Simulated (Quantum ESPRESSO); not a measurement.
## Projected density-of-states run, with input and output: As (part 1 of 2)

The run: projected density-of-states run of As (R-3m, 2 atoms in the cell). Method and program: Kohn-Sham DFT of a periodic cell, rPW86PBE with rVV10, PseudoDojo 0.4.1 SR LDA standard, no spin polarisation (Quantum ESPRESSO 7.5).

The structure derives from an entry of the Crystallography Open Database.

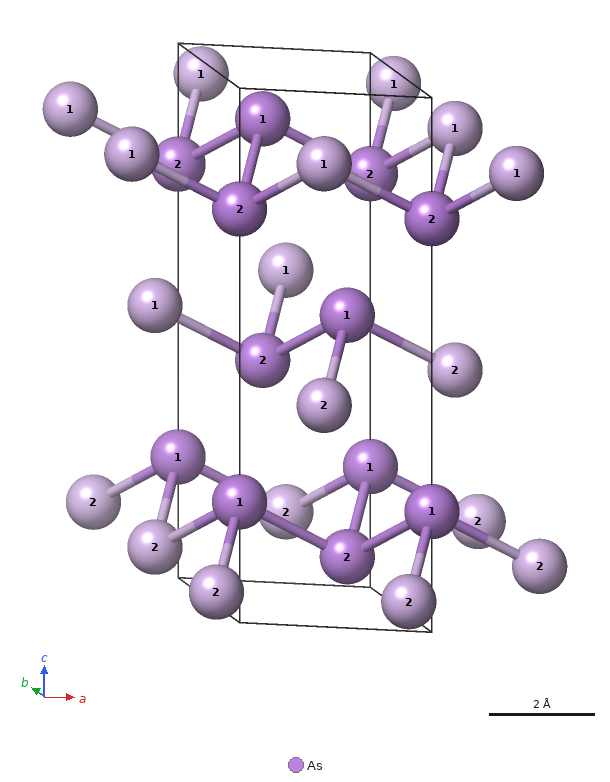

Figure 1. The structure as given in the input (ball-and-stick view of the cell 3 times as large as that of the calculation, set on its symmetry axes, seen slightly off an axis; neighbours outside the cell are drawn fainter; atoms are numbered from 1 in the order of the input). An atom can appear more than once, as a periodic image.

Results in brief

| quantity | value |
| --- | --- |
| outcome | converged |
| space group (tolerance 0.01 Å) | R-3m (166) |
| electrons treated | 30 |
| free energy | −5792.5660 eV |
| gap on the k-point mesh | 1.34 eV |
| pressure | 0.28 GPa |
| largest force (length of the vector) | 0.188 eV/Å |
| hardware | 1 thread of Intel Xeon @ 2.80GHz (Skylake/Cascade Lake), 24 GiB of memory available, shared host |
| wall time | 26 s |
| peak memory | 0.12 GiB |

Settings chosen away from the usual ones: mixing_ndim set to 16; k set to [3, 3, 3] (from [9, 9, 9]); ecut_scale set to 0.9. The settings depart from the standard set-up of this series, which can bear on the numbers. Further notes kept with the run: potentials made for another functional. Points of doubt noted for this run: coarse mesh; potentials made for another functional. So coarse a mesh can miss the band edges, so the true gap of this method can be much smaller, or zero.

Input file
```
&CONTROL
  calculation = 'scf'
  prefix = 'pwscf'
  outdir = './tmp'
  pseudo_dir = './pseudo'
  tprnfor = .true.
  tstress = .true.
  disk_io = 'low'
/
&SYSTEM
  ibrav = 0
  nat = 2
  ntyp = 1
  ecutwfc = 72
  nbnd = 22
  input_dft = 'rvv10'
  occupations = 'fixed'
/
&ELECTRONS
  conv_thr = 4d-10
  electron_maxstep = 120
  mixing_beta = 0.5
  mixing_ndim = 16
/
ATOMIC_SPECIES
As    74.9216 As.upf
CELL_PARAMETERS bohr
   3.5541910346    2.0520131505    6.6406147546
  -3.5541910346    2.0520131505    6.6406147546
   0.0000000000   -4.1040263011    6.6406147546
ATOMIC_POSITIONS bohr
As     0.0000000000    0.0000000000    4.5023368036
As     0.0000000000   -0.0000000001   15.4195074601
K_POINTS automatic
3 3 3 0 0 0
```

File pp_density.in
```
&INPUTPP
  prefix = 'pwscf'
  outdir = './tmp'
  filplot = 'density.dat'
  plot_num = 0
/
&PLOT
  nfile = 1
  filepp(1) = 'density.dat'
  iflag = 3
  output_format = 6
  fileout = 'density.cube'
/
```

File pp_potential.in
```
&INPUTPP
  prefix = 'pwscf'
  outdir = './tmp'
  filplot = 'potential.dat'
  plot_num = 11
/
&PLOT
  nfile = 1
  filepp(1) = 'potential.dat'
  iflag = 3
  output_format = 6
  fileout = 'potential.cube'
/
```

File pp_elf.in
```
&INPUTPP
  prefix = 'pwscf'
  outdir = './tmp'
  filplot = 'elf.dat'
  plot_num = 8
/
&PLOT
  nfile = 1
  filepp(1) = 'elf.dat'
  iflag = 3
  output_format = 6
  fileout = 'elf.cube'
/
```

File nscf.in
```
&CONTROL
  calculation = 'nscf'
  prefix = 'pwscf'
  outdir = './tmp'
  pseudo_dir = './pseudo'
  disk_io = 'low'
/
&SYSTEM
  ibrav = 0
  nat = 2
  ntyp = 1
  ecutwfc = 72
  nbnd = 22
  input_dft = 'rvv10'
  occupations = 'tetrahedra_opt'
/
&ELECTRONS
  conv_thr = 1d-08
  electron_maxstep = 120
  mixing_beta = 0.5
  mixing_ndim = 16
/
ATOMIC_SPECIES
As    74.9216 As.upf
CELL_PARAMETERS bohr
   3.5541910346    2.0520131505    6.6406147546
  -3.5541910346    2.0520131505    6.6406147546
   0.0000000000   -4.1040263011    6.6406147546
ATOMIC_POSITIONS bohr
As     0.0000000000    0.0000000000    4.5023368036
As     0.0000000000   -0.0000000001   15.4195074601
K_POINTS automatic
5 5 5 0 0 0
```

File projwfc.in
```
&PROJWFC
  prefix = 'pwscf'
  outdir = './tmp'
  filpdos = 'p'
  Emin = -4
  Emax = 21
  DeltaE = 0.05
/
```

Run as:
```bash
OMP_NUM_THREADS=1 pw.x -in pw.in > pw.out
OMP_NUM_THREADS=1 pp.x -in pp_density.in > pp_density.out
OMP_NUM_THREADS=1 pp.x -in pp_potential.in > pp_potential.out
OMP_NUM_THREADS=1 pp.x -in pp_elf.in > pp_elf.out
OMP_NUM_THREADS=1 pw.x -in nscf.in > nscf.out
OMP_NUM_THREADS=1 projwfc.x -in projwfc.in > projwfc.out
```

The program's output
```
This program is part of the open-source Quantum ESPRESSO suite
     for quantum simulation of materials; please cite
         "P. Giannozzi et al., J. Phys.:Condens. Matter 21 395502 (2009);
         "P. Giannozzi et al., J. Phys.:Condens. Matter 29 465901 (2017);
         "P. Giannozzi et al., J. Chem. Phys. 152 154105 (2020);
          URL
     in publications or presentations arising from this work. More details at

     IMPORTANT: XC functional enforced from input :
     Exchange-correlation= RVV10
                           (   1   4  13   4  26   0   0)
     Any further DFT definition will be discarded
     Please, verify this is what you really want

     Message from routine setup:
     using ibrav=0 with symmetry is DISCOURAGED, use correct ibrav instead

     G-vector sticks info
     --------------------
     sticks:   dense  smooth     PW     G-vecs:    dense   smooth      PW
     Sum        1139    1139    331                24011    24011    3799

     Using Slab Decomposition

     bravais-lattice index     =            0
     lattice parameter (alat)  =       7.8065  a.u.
     unit-cell volume          =     290.5899 (a.u.)^3
     number of atoms/cell      =            2
     number of atomic types    =            1
     number of electrons       =        30.00
     number of Kohn-Sham states=           22
     kinetic-energy cutoff     =      72.0000  Ry
     charge density cutoff     =     288.0000  Ry
     scf convergence threshold =      4.0E-10
     mixing beta               =       0.5000
     number of iterations used =           16  plain     mixing
     Exchange-correlation= RVV10
                           (   1   4  13   4  26   0   0)

     celldm(1)=   7.806459  celldm(2)=   0.000000  celldm(3)=   0.000000
     celldm(4)=   0.000000  celldm(5)=   0.000000  celldm(6)=   0.000000

     crystal axes: (cart. coord. in units of alat)
               a(1) = (   0.455289   0.262861   0.850656 )
               a(2) = (  -0.455289   0.262861   0.850656 )
               a(3) = (   0.000000  -0.525722   0.850656 )

     reciprocal axes: (cart. coord. in units 2 pi/alat)
               b(1) = (  1.098205  0.634049  0.391854 )
               b(2) = ( -1.098205  0.634049  0.391854 )
               b(3) = (  0.000000 -1.268098  0.391854 )

     PseudoPot. # 1 for As read from file:
     As.upf
     Pseudo is Norm-conserving + core correction, Zval = 15.0
     Generated using ONCVPSP code by D. R. Hamann
     Using radial grid of 1326 points,  6 beta functions with:
                l(1) =   0
                l(2) =   0
                l(3) =   1
                l(4) =   1
                l(5) =   2
                l(6) =   2

     atomic species   valence    mass     pseudopotential
     As               15.00    74.92160     As( 1.00)

     12 Sym. Ops., with inversion, found

   Cartesian axes

     site n.     atom                  positions (alat units)
         1        As     tau(   1) = (   0.0000000   0.0000000   0.5767451  )
         2        As     tau(   2) = (   0.0000000  -0.0000000   1.9752244  )

     number of k points=     6
                       cart. coord. in units 2pi/alat
        k(    1) = (   0.0000000   0.0000000   0.0000000), wk =   0.0740741
        k(    2) = (   0.0000000  -0.4226992   0.1306181), wk =   0.4444444
        k(    3) = (  -0.3660682  -0.2113496   0.2612361), wk =   0.4444444
        k(    4) = (  -0.3660682   0.6340488   0.0000000), wk =   0.4444444
        k(    5) = (   0.0000000   0.0000000   0.3918542), wk =   0.1481481
        k(    6) = (   0.0000000   0.8453984   0.1306181), wk =   0.4444444

     Dense  grid:    24011 G-vectors     FFT dimensions: (  45,  45,  45)

     Initial potential from superposition of free atoms

     starting charge      29.9996, renormalised to      30.0000

Carrying out rVV10 run using the following parameters:
Nqs =      20    Nr_points =    1024   r_max =   100.000
b_value =  6.30000    beta =  0.00901
     q_mesh =  0.00010000  0.00030000  0.00058939  0.00100810
               0.00161396  0.00249058  0.00375900  0.00559430
               0.00824984  0.01209221  0.01765183  0.02569619
               0.03733578  0.05417739  0.07854596  0.11380545
               0.16482331  0.23864234  0.34545298  0.50000000

Gradients computed in Reciprocal space

     Starting wfcs are   18 randomized atomic wfcs +    4 random wfcs

     Self-consistent Calculation

     iteration #  1     ecut=    72.00 Ry     beta= 0.50
     Davidson diagonalization with overlap
     ethr =  1.00E-02,  avg # of iterations =  7.2

     Threshold (ethr) on eigenvalues was too large:
     Diagonalizing with lowered threshold

     Davidson diagonalization with overlap
     ethr =  4.62E-05,  avg # of iterations =  5.0

     total energy              =    -425.74502237 Ry
     estimated scf accuracy    <       0.01458527 Ry

     iteration #  2     ecut=    72.00 Ry     beta= 0.50
     Davidson diagonalization with overlap
     ethr =  4.86E-05,  avg # of iterations =  1.0

     total energy              =    -425.74554473 Ry
     estimated scf accuracy    <       0.00291046 Ry

     iteration #  3     ecut=    72.00 Ry     beta= 0.50
     Davidson diagonalization with overlap
     ethr =  9.70E-06,  avg # of iterations =  2.0

     total energy              =    -425.74572980 Ry
     estimated scf accuracy    <       0.00009211 Ry

     iteration #  4     ecut=    72.00 Ry     beta= 0.50
     Davidson diagonalization with overlap
     ethr =  3.07E-07,  avg # of iterations =  3.0

     total energy              =    -425.74574404 Ry
     estimated scf accuracy    <       0.00000391 Ry

     iteration #  5     ecut=    72.00 Ry     beta= 0.50
     Davidson diagonalization with overlap
     ethr =  1.30E-08,  avg # of iterations =  2.0

     total energy              =    -425.74574463 Ry
     estimated scf accuracy    <       0.00000024 Ry

     iteration #  6     ecut=    72.00 Ry     beta= 0.50
     Davidson diagonalization with overlap
     ethr =  7.89E-10,  avg # of iterations =  2.8

     total energy              =    -425.74574471 Ry
     estimated scf accuracy    <       0.00000003 Ry

     iteration #  7     ecut=    72.00 Ry     beta= 0.50
     Davidson diagonalization with overlap
     ethr =  9.54E-11,  avg # of iterations =  2.0

     total energy              =    -425.74574471 Ry
     estimated scf accuracy    <          1.1E-09 Ry

     iteration #  8     ecut=    72.00 Ry     beta= 0.50
     Davidson diagonalization with overlap
     ethr =  3.78E-12,  avg # of iterations =  3.0

     End of self-consistent calculation

          k = 0.0000 0.0000 0.0000 (  2999 PWs)   bands (ev):

   -25.7605 -25.7605 -25.7220 -25.7220 -25.6895 -25.6551 -25.6551 -25.6427
   -25.6069 -25.6069  -3.9029   5.2321   8.6153   9.1172   9.1172  12.8475
    14.0488  14.0488  18.0809  18.0809  18.5150  20.0030

          k = 0.0000-0.4227 0.1306 (  3003 PWs)   bands (ev):

   -25.7539 -25.7358 -25.7129 -25.7020 -25.6828 -25.6699 -25.6640 -25.6541
   -25.6276 -25.6181  -2.4573   1.7966   8.2866   8.4775   9.9848  11.7269
    12.3674  12.8816  17.9945  19.1407  20.2325  23.4510

          k =-0.3661-0.2113 0.2612 (  2998 PWs)   bands (ev):

   -25.7596 -25.7325 -25.7134 -25.7013 -25.6816 -25.6706 -25.6610 -25.6550
   -25.6342 -25.6087  -2.2329   2.4125   6.1267   7.4256   7.8619  12.9927
    15.4284  15.8956  17.3731  20.8004  21.1492  22.7213

          k =-0.3661 0.6340 0.0000 (  3010 PWs)   bands (ev):

   -25.7579 -25.7013 -25.6977 -25.6964 -25.6959 -25.6880 -25.6739 -25.6474
   -25.6447 -25.6179  -0.2501  -0.0944   5.1991   7.8879   7.9163  13.6907
    13.8045  16.9966  17.7501  19.1182  21.3381  23.8188

          k = 0.0000 0.0000 0.3919 (  3027 PWs)   bands (ev):

   -25.7543 -25.7543 -25.7208 -25.7208 -25.6869 -25.6571 -25.6571 -25.6450
   -25.6173 -25.6173  -3.0561   2.0139   9.2824   9.2824  10.3863  12.3755
    12.3755  12.9619  18.2003  19.9248  19.9248  23.7180

          k = 0.0000 0.8454 0.1306 (  2988 PWs)   bands (ev):

   -25.7525 -25.7345 -25.7108 -25.7002 -25.6826 -25.6690 -25.6620 -25.6542
   -25.6311 -25.6173  -1.5078   1.1062   5.1796   7.8231   8.9506  13.4933
    14.0285  17.0306  17.7397  19.6685  21.1450  23.7758

     highest occupied, lowest unoccupied level (ev):    10.3863   11.7269

!    total energy              =    -425.74574471 Ry
     estimated scf accuracy    <          7.7E-11 Ry

     The total energy is the sum of the following terms:
     one-electron contribution =    -211.98928439 Ry
     hartree contribution      =     121.08983480 Ry
     xc contribution           =     -95.50476332 Ry
     ewald contribution        =    -239.34153180 Ry

     convergence has been achieved in   8 iterations

     Forces acting on atoms (cartesian axes, Ry/au):

     atom    1 type  1   force =     0.00000000   -0.00000000    0.00732310
     atom    2 type  1   force =    -0.00000000    0.00000000   -0.00732310

     Total force =     0.010356     Total SCF correction =     0.000050

     Computing stress (Cartesian axis) and pressure

          total   stress  (Ry/bohr**3)                   (kbar)     P=        2.84
   0.00018631  -0.00000000  -0.00000000           27.41       -0.00       -0.00
  -0.00000000   0.00018631   0.00000000           -0.00       27.41        0.00
  -0.00000000   0.00000000  -0.00031471           -0.00        0.00      -46.30

=------------------------------------------------------------------------------=
   JOB DONE.
=------------------------------------------------------------------------------=
```
